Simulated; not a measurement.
# Charge state +1 of V_O-H in LuAsO4 (I4_1/amd), part 2 of 2

How does the lattice of LuAsO4 (I4_1/amd) respond to V_O-H at charge +1, and which states lie at the filling edge? The model is a cell of 24 host atoms with 1 O taken out and 1 H put in.

Plane-wave PAW DFT, LDA; relaxation and single points of a defect supercell at fixed charge in a uniform background.

So far. Step 2 (Geometry, LDA): Neighbours of the added atoms: H24: As5 1.52, Lu2 2.42, O12 2.50 Å.

## 3. Single point on the relaxed structure

Level of this step: plane-wave PAW DFT, LDA; single point of a charged defect supercell on the structure relaxed with LDA; PAW set soft_1.

The relaxed structure is kept and the sampling changed to a 2×2×2 shifted mesh. This run also reports how far each state near the gap is spread.

The sampling is now a 2×2×2 shifted mesh.

Input file qp1.point/input.yaml:

```yaml
crystal:
  checkpoint: "../qp1.relax.run"
  host: checkpoint
total_charge: 1
basis:
  ecutwfc: 420
  xc_grid: 2
hamiltonian:
  xc: lda
  pseudopotentials: { kind: paw, paw: { folder: soft_1 }, xc_functional: pbe }
kpoints:
  mp_grid: { grid: [2, 2, 2], shift: [0.5, 0.5, 0.5] }
scf:
  occupations: { method: fermi_dirac, width: 0.01 }
  max_iter: 60
output:
  forces: true
  eigenvalues: true
  charged_corrections:
    epsilon: [3.56, 3.56, 4.07]
    static_epsilon: [9.12, 9.12, 10.4]
    defect_position: [0.183945, 0.5, 0.56996]
  eigenstates: { localisation: true }
  populations: true
  band_densities: [{ bands: [v1, v1] }, { bands: [c1, c1] }]
  write_density: true
  write_potential: true
  volumetric_format: npy
  elf: true
checkpoint:
  write: "../qp1.point.run"
  compress: false
  write_wavefunctions: false
  write_every: 100000
```

Command:

```console
dft run input.yaml --threads 4 --pin off --max-ram 15073MiB --backend cpu --events-out ev --progress --plain --runs-dir out
```

Numbers of over 12 decimals in the logs are rounded to 6 here.

Output:

```text
[...]
crystal.checkpoint: the structure is that of <dir>, a `relax` run, at its step 9: its result, under lda at a charge of 1 e; 24 atoms read, 0 with a starting moment; no density is read with it (checkpoint.read); crystal.structure_sha256 for this input is
Lu: projections on atomic orbitals take those of the free atom [Kr 4d10] 4f14 5s2 5p6 5d1 6s2, of charge +0.00 (hamiltonian.pseudopotentials.projection_atoms); the dataset's partial waves leave at most 4.6e-5 of an orbital's norm unspanned inside its sphere
[...]
Crystal: 24 atoms, lattice volume = 291.127 Å³
Basis set: ecut = 420 eV, 5713 PW (Γ), exchange–correlation on 96×96×90 points (8 copies of the dense FFT grid, shifted against one another)
Bands: 150, of which v1, the nominal top of the filled ones, is band 125 counted from 1 (124 counted from 0)
Symmetry: 1 space group operations
[...]
k-points: 4 of 8 (time reversal used)
[...]
SCF iter   1: F=—  HF=-85469.242564 eV  |F-HF|=—  |Δ(HF+E_count)|=         —  Δρ=1.28e-1  dr2=8.28e1  ethr=3.10e-3  ⟨swp⟩=5.0  Hψ=2420  notcnv=0  defer=28
[...]
SCF iter  14: F=-85440.474664 eV  HF=-85440.474664 eV  |F-HF|=1.74e-8  |Δ(HF+E_count)|=   2.61e-8  Δρ=4.70e-6  dr2=6.01e-8  ethr=4.00e-11  ⟨swp⟩=25.2  Hψ=8159  notcnv=0
SCF 1 converged in 14 iterations: F = -85440.474664 eV  dr2 = 6.01e-8
[...]
SCF converged after 14 iterations
Free energy (F): -85440.474664 eV
[...]
Internal energy: -85440.474664 eV  (E = F + TS)
E sigma→0 (E₀):  -85440.474664 eV
Fermi energy:    10.257114 eV
[...]
--- Forces (eV/Å), atoms counted from 1 ---
  atom   1  Lu     0.03066991    -0.02515225    -0.01428353
  atom   2  Lu     0.06424643    -0.04316015     0.00905547
  atom   3  Lu    -0.01160233    -0.01523788    -0.03632756
  [... 1 atom left out ...]
  atom   5  As     0.00885660     0.00105630     0.06667210
  [... 3 atoms left out ...]
  atom   9  O      0.01932578    -0.00016787     0.01818382
  atom  10  O     -0.02397830    -0.00656586    -0.04322377
  [... 1 atom left out ...]
  atom  12  O     -0.00525709     0.00096754    -0.06759357
  [... 2 atoms left out ...]
  atom  15  O     -0.01945485     0.02267694     0.02638312
  [... 2 atoms left out ...]
  atom  18  O     -0.03405610    -0.00540169     0.05894973
  [... 3 atoms left out ...]
  atom  22  O      0.00621367    -0.00180974    -0.01598412
  [... 1 atom left out ...]
  atom  24  H     -0.00499892    -0.00171755     0.00874069
  max |Σ_I F_I| component: 5.45e-5 eV/Å
[...]
F Makov-Payne    = n/a  (the rows are of the electrons' constant alone; dft place-levels tells what screens the charge)
[...]
--- Band table (eV) ---
[...]
[... further k-points left out ...]
--- Löwdin populations: 24 sites ---
  site symbol       q [e]
     0     Lu     23.9590
     1     Lu     23.9410
     2     Lu     23.9764
  [... 1 atom left out ...]
     4     As     13.2725
  [... 3 atoms left out ...]
     8      O      6.6475
     9      O      6.6403
  [... 1 atom left out ...]
    11      O      6.6000
  [... 2 atoms left out ...]
    14      O      6.6372
  [... 2 atoms left out ...]
    17      O      6.6150
  [... 3 atoms left out ...]
    21      O      6.6402
  [... 1 atom left out ...]
    23      H      1.0240
  spilling = 0.004429 (of n_electrons = 250.000000)
--- Band densities, each state counted as filled ---
  window                                       electrons  max residual (eV)  cut levels
  bands: [v1, v1]                               2.000000             1.8e-9           0
  bands: [c1, c1]                               2.000000             4.8e-4           0
```

Run time: 16 s. Hardware: 4 threads of Arm Neoverse V2, shared host; peak memory 1.1 GiB.

Under LDA at a 2×2×2 shifted mesh the largest force component on this structure is 0.07 eV/Å.

States next to the filling edge at the first k-point, on the run's own zero (eigenstates.tsv). The participation number counts the atoms that a state is spread over, of 24; bands count from 0.

| spin | band | energy (eV) | occupation | participation | largest share on | share |
| --- | --- | --- | --- | --- | --- | --- |
| both | 119 | 7.810 | 2.00 | 11.8 | Lu4 | 0.15 |
| both | 120 | 7.903 | 2.00 | 15.2 | O14 | 0.12 |
| both | 121 | 7.952 | 2.00 | 14.0 | O19 | 0.12 |
| both | 122 | 8.055 | 2.00 | 12.4 | O13 | 0.13 |
| both | 123 | 8.135 | 2.00 | 10.2 | O11 | 0.16 |
| both | 124 | 8.208 | 2.00 | 9.9 | O11 | 0.16 |
| both | 125 | 12.303 | 0.00 | 8.8 | H24 | 0.24 |
| both | 126 | 13.221 | 0.00 | 17.5 | As8 | 0.12 |
| both | 127 | 13.562 | 0.00 | 17.7 | As7 | 0.12 |
| both | 128 | 14.058 | 0.00 | 15.5 | As5 | 0.11 |
| both | 129 | 14.257 | 0.00 | 17.1 | As7 | 0.12 |

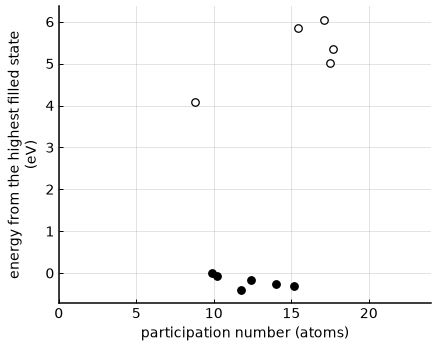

States next to the filling edge at the first k-point: energy against spread. Filled marks are occupied, open marks empty.

Under LDA at the first k-point of a 2×2×2 shifted mesh, the highest filled state is spread over 10 of 24 atoms, and the lowest empty one, 4.10 eV above it, is spread over 9 of 24 atoms.

Valence electrons by atom (Löwdin), nearest atoms first, with the excess over far atoms of the same element, which can also hold differences between inequivalent host sites (the log counts sites from 0):

| atom | distance from the centre (Å) | electrons | excess |
| --- | --- | --- | --- |
| H24 | 0.37 | 1.024 | - |
| As5 | 1.67 | 13.272 | 0.189 |
| Lu2 | 2.37 | 23.941 | -0.021 |
| O12 | 2.42 | 6.600 | -0.038 |
| O22 | 2.46 | 6.640 | 0.002 |
| Lu3 | 2.50 | 23.976 | 0.015 |
| O18 | 2.78 | 6.615 | -0.023 |
| O15 | 2.80 | 6.637 | -0.001 |

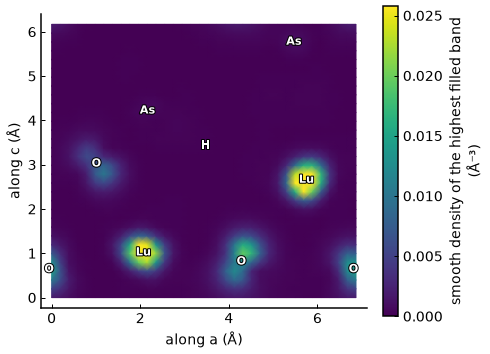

Smooth density of the highest filled band in the ac plane at fractional y = 0.500, through the centre, with atoms of Lu and As and O and H within 0.45 Å of it.

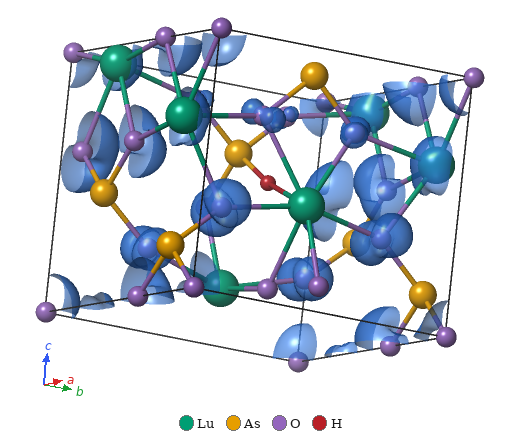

Surface of smooth density of the highest filled band = 0.026 Å⁻³, which holds about 70 % of the integral of its size. Bonds to atoms that aren't drawn are left out.

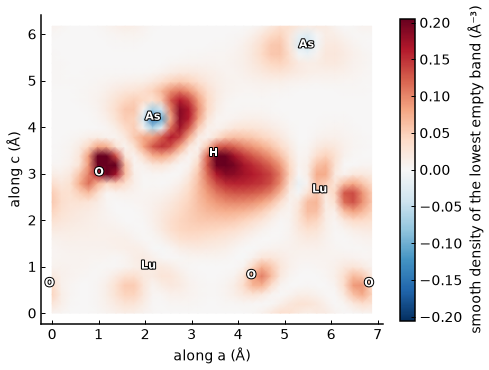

Smooth density of the lowest empty band in the ac plane at fractional y = 0.500, through the centre, with atoms of Lu and As and O and H within 0.45 Å of it.

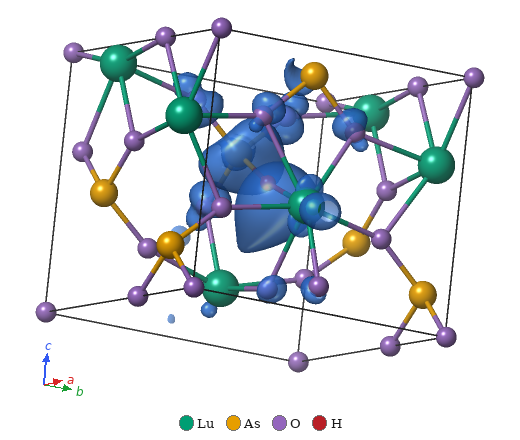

Surfaces of smooth density of the lowest empty band = ±0.046 Å⁻³, which hold about 50 % of the integral of its size. The two colours are the two signs. Bonds to atoms that aren't drawn are left out.

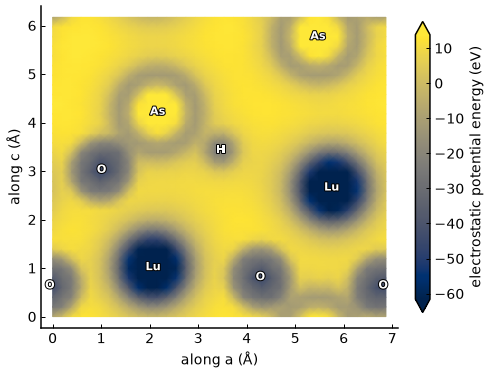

Electrostatic potential energy in the ac plane at fractional y = 0.500, through the centre, with atoms of Lu and As and O and H within 0.45 Å of it. With pseudopotentials it is smooth inside the atoms' cores, unlike the true potential.

## 4. Single point

The energy is taken again at a 2×2×2 shifted mesh, on the same structure.

Input file qp1.s4/input.yaml:

```yaml
crystal:
  checkpoint: "../qp1.relax.run"
  host: checkpoint
total_charge: 1
basis:
  ecutwfc: 420
  xc_grid: 2
hamiltonian:
  xc: lda
  pseudopotentials: { kind: paw, paw: { folder: soft_1 }, xc_functional: pbe }
kpoints:
  mp_grid: { grid: [2, 2, 2], shift: [0.5, 0.5, 0.5] }
scf:
  occupations: { method: fermi_dirac, width: 0.01 }
  max_iter: 60
  eigensolver: { kind: davidson }
output:
  forces: true
  eigenvalues: true
  charged_corrections:
    epsilon: [3.56, 3.56, 4.07]
    static_epsilon: [9.12, 9.12, 10.4]
    defect_position: [0.183945, 0.5, 0.56996]
checkpoint:
  write: "../qp1.s4.run"
  compress: false
  write_wavefunctions: false
  write_every: 100000
```

Output:

```text
[...]
Crystal: 24 atoms, lattice volume = 291.127 Å³
Basis set: ecut = 420 eV, 5713 PW (Γ), exchange–correlation on 96×96×90 points (8 copies of the dense FFT grid, shifted against one another)
Bands: 150, of which v1, the nominal top of the filled ones, is band 125 counted from 1 (124 counted from 0)
Symmetry: 1 space group operations
[...]
k-points: 4 of 8 (time reversal used)
[...]
SCF iter   1: F=—  HF=-85469.021096 eV  |F-HF|=—  |Δ(HF+E_count)|=         —  Δρ=1.27e-1  dr2=8.26e1  ethr=1.00e-1  ⟨swp⟩=5.0  Hψ=1856  notcnv=0
[...]
SCF iter   3: F=—  HF=-85442.978803 eV  |F-HF|=—  |Δ(HF+E_count)|=    4.00e0  Δρ=3.37e-2  dr2=4.01e0  ethr=4.71e-3  ⟨swp⟩=6.8  Hψ=1658  notcnv=0  defer=3
[...]
Internal energy: -85440.474664 eV  (E = F + TS)
E sigma→0 (E₀):  -85440.474664 eV
Fermi energy:    10.257110 eV
[...]
--- Forces (eV/Å), atoms counted from 1 ---
  atom   1  Lu     0.03067153    -0.02514469    -0.01424886
  atom   2  Lu     0.06421729    -0.04316411     0.00904855
  atom   3  Lu    -0.01157206    -0.01524281    -0.03635128
  [... 1 atom left out ...]
  atom   5  As     0.00889187     0.00105666     0.06664951
  [... 3 atoms left out ...]
  atom   9  O      0.01932531    -0.00016799     0.01817315
  atom  10  O     -0.02397802    -0.00656264    -0.04323471
  [... 1 atom left out ...]
  atom  12  O     -0.00527054     0.00096600    -0.06761392
  [... 2 atoms left out ...]
  atom  15  O     -0.01945386     0.02267441     0.02637226
  [... 2 atoms left out ...]
  atom  18  O     -0.03405419    -0.00540653     0.05895861
  [... 3 atoms left out ...]
  atom  22  O      0.00621296    -0.00180959    -0.01598006
  [... 1 atom left out ...]
  atom  24  H     -0.00500781    -0.00172164     0.00874844
  max |Σ_I F_I| component: 8.50e-5 eV/Å
[...]
--- Band table (eV) ---
[...]
[... further k-points left out ...]
[key lines of the parts left out:]
SCF converged after 14 iterations
Free energy (F): -85440.474664 eV
```

Run time: 22 s. Hardware: 4 threads; peak memory 1.2 GiB.

Under LDA at a 2×2×2 shifted mesh the largest force component on this structure is 0.07 eV/Å. Filled and empty levels lie 4.08 eV apart.

## 5. Single point on the relaxed structure

The energy is taken again at a 2×2×2 shifted mesh, on the same structure.

qp1.s5/input.yaml, as its differences from qp1.s4/input.yaml of step 4:

```diff
@@ -15,3 +15,3 @@
   max_iter: 60
-  eigensolver: { kind: davidson }
+  mixing: { algorithm: broyden }
 output:
@@ -24,3 +24,3 @@
 checkpoint:
-  write: "../qp1.s4.run"
+  write: "../qp1.s5.run"
   compress: false
```

Output:

```text
[...]
Crystal: 24 atoms, lattice volume = 291.127 Å³
Basis set: ecut = 420 eV, 5713 PW (Γ), exchange–correlation on 96×96×90 points (8 copies of the dense FFT grid, shifted against one another)
Bands: 150, of which v1, the nominal top of the filled ones, is band 125 counted from 1 (124 counted from 0)
Symmetry: 1 space group operations
[...]
k-points: 4 of 8 (time reversal used)
[...]
SCF iter   1: F=—  HF=-85469.242564 eV  |F-HF|=—  |Δ(HF+E_count)|=         —  Δρ=1.28e-1  dr2=8.28e1  ethr=3.10e-3  ⟨swp⟩=5.0  Hψ=2420  notcnv=0  defer=28
[...]
SCF iter  15: F=-85440.474664 eV  HF=-85440.474664 eV  |F-HF|=8.96e-9  |Δ(HF+E_count)|=   1.00e-7  Δρ=3.07e-6  dr2=1.60e-8  ethr=1.09e-11  ⟨swp⟩=6.0  Hψ=3047  notcnv=0
SCF 1 converged in 15 iterations: F = -85440.474664 eV  dr2 = 1.60e-8
[...]
SCF converged after 15 iterations
Stability not checked: this state was not tested for a lower state beside it, because the mixer in use, unlike msr1, does not test its closes by its own steps (another_mixer; see scf.mixing.algorithm and scf.lower_state_search)
Free energy (F): -85440.474664 eV
[...]
Internal energy: -85440.474664 eV  (E = F + TS)
E sigma→0 (E₀):  -85440.474664 eV
Fermi energy:    10.257119 eV
[...]
--- Forces (eV/Å), atoms counted from 1 ---
  atom   1  Lu     0.03065452    -0.02513300    -0.01422652
  atom   2  Lu     0.06417853    -0.04317222     0.00906588
  atom   3  Lu    -0.01153924    -0.01524676    -0.03636511
  [... 1 atom left out ...]
  atom   5  As     0.00885415     0.00105255     0.06667439
  [... 3 atoms left out ...]
  atom   9  O      0.01932533    -0.00018348     0.01817858
  atom  10  O     -0.02397539    -0.00657265    -0.04323875
  [... 1 atom left out ...]
  atom  12  O     -0.00527511     0.00096497    -0.06760911
  [... 2 atoms left out ...]
  atom  15  O     -0.01944948     0.02268459     0.02636766
  [... 2 atoms left out ...]
  atom  18  O     -0.03405992    -0.00538212     0.05894345
  [... 3 atoms left out ...]
  atom  22  O      0.00621134    -0.00180942    -0.01598141
  [... 1 atom left out ...]
  atom  24  H     -0.00501781    -0.00173078     0.00876098
  max |Σ_I F_I| component: 1.64e-5 eV/Å
[...]
--- Band table (eV) ---
[...]
[... further k-points left out ...]
```

It took 15 s on 4 threads; peak memory 1.1 GiB; 59 s of CPU time.

Under LDA at a 2×2×2 shifted mesh the largest force component on this structure is 0.07 eV/Å. Filled and empty levels lie 4.08 eV apart.

## 6. A series in threads

qp1.s0/input.yaml, as its differences from qp1.s5/input.yaml of step 5:

```diff
@@ -15,3 +15,2 @@
   max_iter: 60
-  mixing: { algorithm: broyden }
 output:
@@ -24,3 +23,3 @@
 checkpoint:
-  write: "../qp1.s5.run"
+  write: "../qp1.s0.run"
   compress: false
```

Single points on the same structure, on Arm Neoverse V2, shared host:

| setting | threads | energy less the last (eV) | largest force (eV/Å) | SCF cycles | time | peak memory (GiB) |
| --- | --- | --- | --- | --- | --- | --- |
| 1 | 1 | 0.0000 | 0.068 | 14 | 50 s | 0.61 |
| 2 | 2 | 0.0000 | 0.068 | 14 | 26 s | 0.76 |
| 4 | 4 | 0.0000 | 0.068 | 14 | 14 s | 1.1 |
| 8 | 4 | 0.0000 | 0.068 | 14 | 14 s | 1.1 |

From the caveats of place-levels on the LDA run of this state at a 2×2×2 shifted mesh, each cut to its opening words:

- charge +1: it parts from the run at its places by a charge that spreads by about 1.8 Å along one vector (1.2 Å or more is wide), by its potential at epsilon [3.56, 3.56, [...]
- charge +1: its alignment with the host at atomic sites is doubtful: the mean over the far sites moves by +0.1206 eV from their farther parts to their nearer, more than [...]
- charge +1: the far atoms show a dipole or second moment of the defect's charge, for which the correction takes or leaves out 0.096 eV: further moments aren't read, and [...]
- charge +1: its displacements don't fall off away from the defect: farther atoms stand 0.05 Å off the host's places

## 7. Outcome

- charge: +1
- total moment: none, the run has no spin polarisation
- energy gained in the first finished relaxation of this state as set up: 1.81 eV, from the start as set up
- largest displacement from the places given at the start: 0.37 Å
- atoms nearest to the centre: H 0.37, As 1.67, Lu 2.37, O 2.42, O 2.46, Lu 2.50 Å
- highest filled state at the first k-point: spread over 10 of 24 atoms
- lowest empty state at the first k-point: 4.10 eV above it, spread over 9 of 24 atoms

What this shows: At charge +1 the cell relaxes by 1.81 eV from its start (a figure that depends in part on that start) in its first finished relaxation; after the last one (LDA) atoms stand up to 0.37 Å from the places given at the start; at the first k-point the highest filled state is spread over 10 of 24 atoms and the lowest empty one lies 4.10 eV above it. place-levels (LDA) holds charge +1 at 0 μB, and puts (+2/+1) at 0.00 eV (with band filling) and (+1/0) at 3.04 eV above the valence top, with a gap of 3.96 eV. The energy fell by 1.811 eV from the randomly displaced start; against the sites as typed, H24 ends farthest off, by 0.37 Å, once the mean shift is taken out. Against a neutral run at the same places, place-levels reads the difference in charge as wide (1.75 Å where it is widest against the cell, wide from 1.19 Å); the carrier so read can be that of either run. What this leaves open: the images are only 6.2 Å apart; LDA makes the gap too small and tends to spread out bound carriers; spin–orbit coupling, which can matter with heavy atoms, is left out.

[Logs are printed without paths, hosts, clocks, repeated set-up lines and the standing remarks that a program may print on its own settings, such as how far it seeks lower states.]

[Hosts, paths, dates, database ids (printed as entryN), source tags and the programs' standing remarks are cut or masked in the printed files.]

[A defect's name tells the site on which it was built; relaxed atoms can leave that site.]

[For some hosts the program warned that the k-mesh of the response run may be too coarse for force constants and the static dielectric constant; such warnings are not shown here.]
